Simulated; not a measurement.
CH6AlNO: molecular dynamics (part 1 of 2)

The run: molecular dynamics of CH6AlNO, SMILES C[NH][AlH][OH]. Method and program: RKS r2SCAN/6-31G*.

The geometry comes from this level: PBE0-D4/def2-TZVP. Figures and captions count atoms from 1; the log counts them from 0 in places.

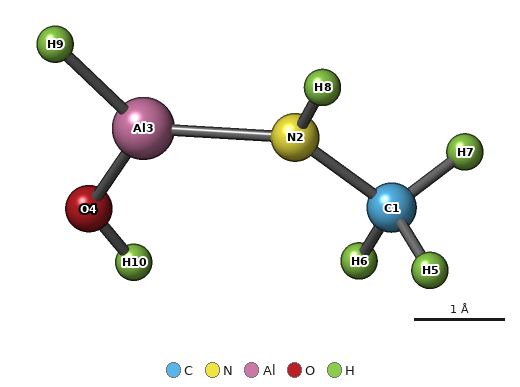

Figure 1. The structure as given in the input (ball-and-stick view, seen at a tilt; atoms are numbered from 1 in the order of the input). Sticks mark near contacts. Bond lengths as drawn: Al–H 1.57 Å, Al–N 1.77 Å, Al–O 1.70 Å, C–H 1.09 to 1.10 Å, C–N 1.45 Å, H–N 1.01 Å and H–O 0.95 Å.

Key numbers

| quantity | value |
| --- | --- |
| outcome | finished |
| mean temperature over the second half | 426 K |
| trajectory | 20 steps, 10 fs |
| ensemble | nvt_langevin |
| temperature in the input | 700 K |
| time step | 0.5 fs |
| potential energy (last step) | −11266.2840 eV |
| SCF solution under orbital rotations (last step) | stable |
| largest force (length of the vector) (last step) | 2.577 eV/Å |
| dipole moment (last step) | 2.61 D |
| hardware | 2 threads of Arm Neoverse V2, 23 GiB of memory available, shared host |
| wall time | 45 s (CPU time 87 s) |
| peak memory | 0.13 GiB |

Notes

So short a trajectory is not equilibrated. The logged temperature at the start can lie below the typed one, since it is counted over all degrees of freedom. The mean temperature stays far from the 700 K of the thermostat over the second half: the run isn't equilibrated.

Input
```yaml
crystal:
  periodic: [false, false, false]
  atoms:
    - {symbol: C, position_ang: [-1.069544, 0.306429, -0.876636]}
    - {symbol: N, position_ang: [-0.485336, -0.655460, 0.031040]}
    - {symbol: Al, position_ang: [1.013013, -0.565073, 0.965424]}
    - {symbol: O, position_ang: [2.031376, 0.789202, 0.894588]}
    - {symbol: H, position_ang: [-2.061381, 0.642721, -0.551020]}
    - {symbol: H, position_ang: [-0.437649, 1.196253, -0.938616]}
    - {symbol: H, position_ang: [-1.169716, -0.084539, -1.896480]}
    - {symbol: H, position_ang: [-1.050646, -1.487780, 0.112381]}
    - {symbol: H, position_ang: [1.428987, -1.763858, 1.895021]}
    - {symbol: H, position_ang: [1.883995, 1.570905, 0.367397]}
basis:
  gaussian: {orbitals: "6-31G*"}
hamiltonian: {xc: {name: r2SCAN}}
md: {timestep: 0.5 fs, n_steps: 20, ensemble: nvt_langevin, temperature: 700, initial_velocities: maxwell_boltzmann, friction: 0.01, seed: 535}
```

Launch command:
```bash
dft run in.yaml --threads 2 --pin off --events-out ev --progress --plain --max-ram 4352MiB
```

What the program printed
```
Functional definition: r2SCAN
  name "r2SCAN"
  cite "Furness, Kaplan, Ning, Perdew & Sun, J. Phys. Chem. Lett. 11, 8208 (2020) doi:10.1021/acs.jpclett.0c02405"
  cite "Furness, Kaplan, Ning, Perdew & Sun, J. Phys. Chem. Lett. 11, 9248 (2020) doi:10.1021/acs.jpclett.0c03077"
  parent r2scan
  parameter k0 = 0.174
  parameter k1 = 0.065
  parameter a1 = 4.9479
  exchange = r2scan_x(k0 = k0, k1 = k1, a1 = a1)
  correlation = r2scan_c
958 factors; their error is unknown
mean field evaluation 1: about -11254.4058 eV, gradient 7.9e1 eV
mean field evaluation 2: about -11224.5826 eV, gradient 1.4e2 eV
mean field evaluation 4: about -11266.5685 eV, gradient 7.0e0 eV
mean field evaluation 8: about -11266.6697 eV, gradient 1.8e-1 eV
mean field evaluation 16: about -11266.6241 eV, gradient 8.4e-5 eV
mean field -11266.62411846 eV, -414.0407995614 hartree, gradient 5.5e-6 eV, S^2 0.000000; 0 other end points of the search recorded, 0 dependent functions left out
the calculation of the forces begins
reference -11266.62413155 eV, -414.0408000422 hartree; 20, 20 occupied and 56, 56 virtual orbitals, 958 factors
md step     0: t =     0.00 fs  T =   630.0 K  F+E_penalty+E_count = -11266.62411846 eV  E_kin = 0.814338 eV  (27 SCF iters)
these checks for a lower state are left out or cut short: starts, cluster_reference, orbital_swaps, neighbouring_geometries, increment
958 factors; their error is unknown
mean field -11266.61199217 eV, -414.0403539285 hartree, gradient 1.3e-5 eV, S^2 0.000000; 0 other end points of the search recorded, 0 dependent functions left out
[... from here on the field's lines of each further geometry are left out, up to the last ...]
md step     1: t =     0.50 fs  T =   632.2 K  F+E_penalty+E_count = -11266.61199217 eV  E_kin = 0.817130 eV  (29 SCF iters)
md step     2: t =     1.00 fs  T =   608.8 K  F+E_penalty+E_count = -11266.57768105 eV  E_kin = 0.786928 eV  (30 SCF iters)
md step     3: t =     1.50 fs  T =   558.1 K  F+E_penalty+E_count = -11266.52818350 eV  E_kin = 0.721371 eV  (30 SCF iters)
md step     4: t =     2.00 fs  T =   544.6 K  F+E_penalty+E_count = -11266.47157431 eV  E_kin = 0.703923 eV  (30 SCF iters)
md step     5: t =     2.50 fs  T =   506.1 K  F+E_penalty+E_count = -11266.41558128 eV  E_kin = 0.654245 eV  (31 SCF iters)
md step     6: t =     3.00 fs  T =   453.0 K  F+E_penalty+E_count = -11266.36514753 eV  E_kin = 0.585488 eV  (31 SCF iters)
md step     7: t =     3.50 fs  T =   442.9 K  F+E_penalty+E_count = -11266.32453009 eV  E_kin = 0.572548 eV  (30 SCF iters)
md step     8: t =     4.00 fs  T =   419.4 K  F+E_penalty+E_count = -11266.29565673 eV  E_kin = 0.542160 eV  (31 SCF iters)
md step     9: t =     4.50 fs  T =   429.7 K  F+E_penalty+E_count = -11266.27943803 eV  E_kin = 0.555386 eV  (30 SCF iters)
md step    10: t =     5.00 fs  T =   429.7 K  F+E_penalty+E_count = -11266.27641298 eV  E_kin = 0.555370 eV  (31 SCF iters)
md step    11: t =     5.50 fs  T =   452.5 K  F+E_penalty+E_count = -11266.27992182 eV  E_kin = 0.584892 eV  (31 SCF iters)
md step    12: t =     6.00 fs  T =   458.1 K  F+E_penalty+E_count = -11266.27876983 eV  E_kin = 0.592192 eV  (30 SCF iters)
md step    13: t =     6.50 fs  T =   411.7 K  F+E_penalty+E_count = -11266.26562646 eV  E_kin = 0.532174 eV  (31 SCF iters)
md step    14: t =     7.00 fs  T =   438.5 K  F+E_penalty+E_count = -11266.24958902 eV  E_kin = 0.566756 eV  (31 SCF iters)
md step    15: t =     7.50 fs  T =   431.3 K  F+E_penalty+E_count = -11266.23980138 eV  E_kin = 0.557485 eV  (31 SCF iters)
md step    16: t =     8.00 fs  T =   413.9 K  F+E_penalty+E_count = -11266.23876988 eV  E_kin = 0.535028 eV  (30 SCF iters)
md step    17: t =     8.50 fs  T =   425.2 K  F+E_penalty+E_count = -11266.24684990 eV  E_kin = 0.549673 eV  (28 SCF iters)
md step    18: t =     9.00 fs  T =   406.5 K  F+E_penalty+E_count = -11266.25781683 eV  E_kin = 0.525418 eV  (31 SCF iters)
md step    19: t =     9.50 fs  T =   401.2 K  F+E_penalty+E_count = -11266.27103067 eV  E_kin = 0.518576 eV  (31 SCF iters)
the calculation of the forces begins
reference -11266.28400688 eV, -414.0283006911 hartree; 20, 20 occupied and 56, 56 virtual orbitals, 958 factors
958 factors; their error is unknown
mean field evaluation 192: about -11266.2840 eV, gradient 3.8e-2 eV
mean field -11266.28399382 eV, -414.0283002113 hartree, gradient 2.2e-5 eV, S^2 0.000000; 1 other end points of the search recorded, 0 dependent functions left out
the calculation of the forces begins
reference -11266.28400688 eV, -414.0283006911 hartree; 20, 20 occupied and 56, 56 virtual orbitals, 958 factors
md step    20: t =    10.00 fs  T =   414.4 K  F+E_penalty+E_count = -11266.28399382 eV  E_kin = 0.535714 eV  (29 SCF iters)
```

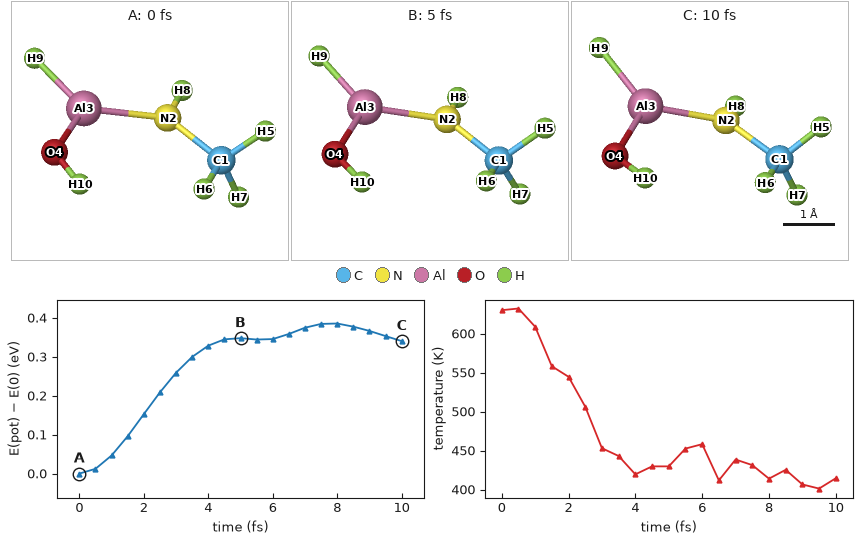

Figure 2. Frames of the molecular dynamics (ball-and-stick, seen at a tilt) above the curves, on which the letters mark them. The trajectory kept here has 21 frames over 10 fs. The temperature starts at 630 K, ranges from 401 to 632 K and averages 426 K over the second half. The potential energy ends 0.340 eV above its first value. After an unweighted best fit of the last frame on the first, the root-mean-square displacement is 0.15 Å, and H8 has moved furthest (0.26 Å).

```
Total energy: -11266.28400688 eV, -414.0283006911 hartree
Atom 0 at    -1.051319     0.333609    -0.816106 Å, force    -0.073558     0.514542    -0.592900 eV/Å
Atom 1 at    -0.463506    -0.608132     0.046193 Å, force    -0.446173    -1.902197    -0.001201 eV/Å
Atom 2 at     0.961459    -0.578777     0.997085 Å, force     2.246955     0.486376     1.163937 eV/Å
Atom 3 at     2.096856     0.742393     0.750094 Å, force    -0.587212    -0.537379     0.398140 eV/Å
Atom 4 at    -2.025096     0.553865    -0.453623 Å, force    -1.392521     0.741761     0.330732 eV/Å
Atom 5 at    -0.470578     1.267349    -0.818102 Å, force    -0.059139    -0.137718    -0.415651 eV/Å
Atom 6 at    -1.210170    -0.101483    -1.801824 Å, force     0.323485     0.373231    -0.660667 eV/Å
Atom 7 at    -0.896591    -1.525863    -0.079533 Å, force    -0.048079     0.214801     0.314291 eV/Å
Atom 8 at     1.231946    -1.772644     2.088062 Å, force     0.008338     0.534279    -0.550601 eV/Å
Atom 9 at     1.820687     1.593430     0.380127 Å, force     0.027905    -0.287696     0.013921 eV/Å
Dipole moment:    -0.448357     0.088546    -0.294881 e Å
```

Trajectory as extended XYZ (Å, eV, eV/Å), 21 frames, from step=0 to step=20
```
10
Properties=species:S:1:pos:R:3:forces:R:3 step=0 time_fs=0.0 energy=-11266.62412 temperature=630.0
C    -1.0695    0.3064   -0.8766   -0.0794   0.0715  -0.0909
N    -0.4853   -0.6555    0.0310    0.0061   0.0307  -0.0125
Al    1.0130   -0.5651    0.9654    0.0294  -0.1831   0.1216
O     2.0314    0.7892    0.8946    0.3359  -0.0202   0.2325
H    -2.0614    0.6427   -0.5510   -0.1523   0.0498   0.0480
H    -0.4376    1.1963   -0.9386    0.1145   0.0975   0.0221
H    -1.1697   -0.0845   -1.8965   -0.0183  -0.0604  -0.1549
H    -1.0506   -1.4878    0.1124   -0.1679  -0.2249   0.0114
H     1.4290   -1.7639    1.8950    0.0218  -0.0815   0.0579
H     1.8840    1.5709    0.3674   -0.0898   0.3206  -0.2351
10
Properties=species:S:1:pos:R:3:forces:R:3 step=1 time_fs=0.5 energy=-11266.61199 temperature=632.2
C    -1.0633    0.3076   -0.8737   -0.9768   0.0271   0.0460
N    -0.4857   -0.6515    0.0319   -0.0580  -0.3007   0.1002
Al    1.0101   -0.5669    0.9668    0.0883   0.1082  -0.0010
O     2.0342    0.7872    0.8871    0.2719  -0.0213   0.2016
H    -2.0722    0.6480   -0.5426    0.2928  -0.1400  -0.1079
H    -0.4529    1.2027   -0.9166    0.3518   0.2748  -0.1090
H    -1.1795   -0.0928   -1.8907    0.0775   0.0713  -0.1133
H    -1.0449   -1.4957    0.1078   -0.0500   0.0169  -0.0271
H     1.4185   -1.7491    1.8938    0.0850  -0.2675   0.1962
H     1.8829    1.5769    0.3698   -0.0825   0.2312  -0.1857
10
Properties=species:S:1:pos:R:3:forces:R:3 step=2 time_fs=1.0 energy=-11266.57768 temperature=608.8
C    -1.0574    0.3088   -0.8705   -1.7480   0.0016   0.1035
N    -0.4862   -0.6474    0.0327   -0.1101  -0.6341   0.2135
Al    1.0072   -0.5685    0.9681    0.1420   0.3788  -0.1214
O     2.0369    0.7850    0.8793    0.1989   0.0902   0.1109
H    -2.0826    0.6524   -0.5341    0.6614  -0.2970  -0.2393
H    -0.4670    1.2107   -0.8949    0.5331   0.3936  -0.2246
H    -1.1896   -0.1005   -1.8862    0.1771   0.2141  -0.0340
H    -1.0393   -1.5034    0.1036    0.0596   0.2558  -0.0628
H     1.4087   -1.7357    1.8931    0.1434  -0.4416   0.3286
H     1.8825    1.5845    0.3708   -0.0574   0.0386  -0.0744
10
Properties=species:S:1:pos:R:3:forces:R:3 step=3 time_fs=1.5 energy=-11266.52818 temperature=558.1
C    -1.0521    0.3098   -0.8672   -2.3392   0.0234   0.0977
N    -0.4863   -0.6432    0.0335   -0.1756  -0.9781   0.3108
Al    1.0043   -0.5701    0.9694    0.1962   0.6265  -0.2318
O     2.0394    0.7824    0.8716    0.1231   0.2800  -0.0140
H    -2.0906    0.6557   -0.5255    0.9226  -0.4127  -0.3389
H    -0.4794    1.2202   -0.8750    0.6464   0.4312  -0.3272
H    -1.2001   -0.1082   -1.8824    0.2761   0.3588   0.0643
H    -1.0339   -1.5109    0.0978    0.1729   0.4959  -0.0871
H     1.3989   -1.7238    1.8930    0.1976  -0.6032   0.4541
H     1.8819    1.5929    0.3708   -0.0200  -0.2217   0.0720
10
Properties=species:S:1:pos:R:3:forces:R:3 step=4 time_fs=2.0 energy=-11266.47157 temperature=544.6
C    -1.0474    0.3105   -0.8643   -2.7514   0.1079   0.0854
N    -0.4859   -0.6392    0.0343   -0.2415  -1.2988   0.3825
Al    1.0014   -0.5716    0.9706    0.2634   0.8497  -0.3225
O     2.0418    0.7797    0.8637    0.0518   0.4479  -0.1167
H    -2.0952    0.6576   -0.5170    1.0839  -0.4925  -0.4110
H    -0.4898    1.2308   -0.8556    0.6939   0.3823  -0.4253
H    -1.2102   -0.1155   -1.8785    0.3701   0.4929   0.1448
H    -1.0276   -1.5185    0.0905    0.2705   0.7121  -0.0993
H     1.3880   -1.7138    1.8944    0.2452  -0.7421   0.5648
H     1.8815    1.6005    0.3705    0.0142  -0.4594   0.1974
10
Properties=species:S:1:pos:R:3:forces:R:3 step=5 time_fs=2.5 energy=-11266.41558 temperature=506.1
C    -1.0432    0.3110   -0.8617   -3.0260   0.2698   0.1088
N    -0.4853   -0.6360    0.0348   -0.2523  -1.5236   0.4376
Al    0.9983   -0.5729    0.9719    0.3479   1.0416  -0.3898
O     2.0443    0.7772    0.8555   -0.0194   0.5911  -0.1990
H    -2.0981    0.6575   -0.5089    1.1849  -0.5417  -0.4640
H    -0.4979    1.2421   -0.8364    0.6792   0.2546  -0.5208
H    -1.2197   -0.1218   -1.8735    0.4549   0.5997   0.1733
H    -1.0191   -1.5243    0.0827    0.3032   0.8305  -0.1024
H     1.3770   -1.7063    1.8968    0.2819  -0.8484   0.6524
H     1.8805    1.6075    0.3697    0.0458  -0.6737   0.3037
```
